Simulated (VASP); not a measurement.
# Band structure of ZnPt

ZnPt (space group P4/mmm, No. 123), with a = 2.864 Å and c = 3.510 Å. These bands were taken from an LDA calculation by VASP (13 × 13 × 11 k-points). Zero is the Fermi level.

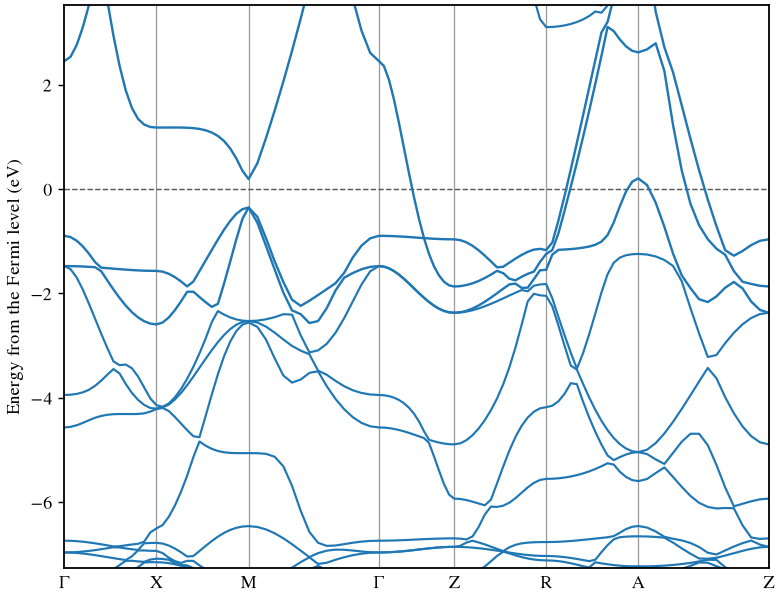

Three bands cross the Fermi level on these lines, so there is no gap. The lowest of them runs from −2.59 eV at X to 0.20 eV at A. Another, higher up, runs from −2.24 eV between M and Γ (about 40 % of the way from M) to 3.11 eV between A and R (about 33 % of the way from A). Spin–orbit coupling is left out; with Pt in the crystal it would split and shift some of these bands, gaps included.

Run time: 16 s on 2 MPI ranks of Intel Xeon 6975P-C (Granite Rapids), shared host (VASP, SCF and bands, LDA, ZnPt, 2 atoms, k-mesh 13×13×11, cutoff 400 eV).
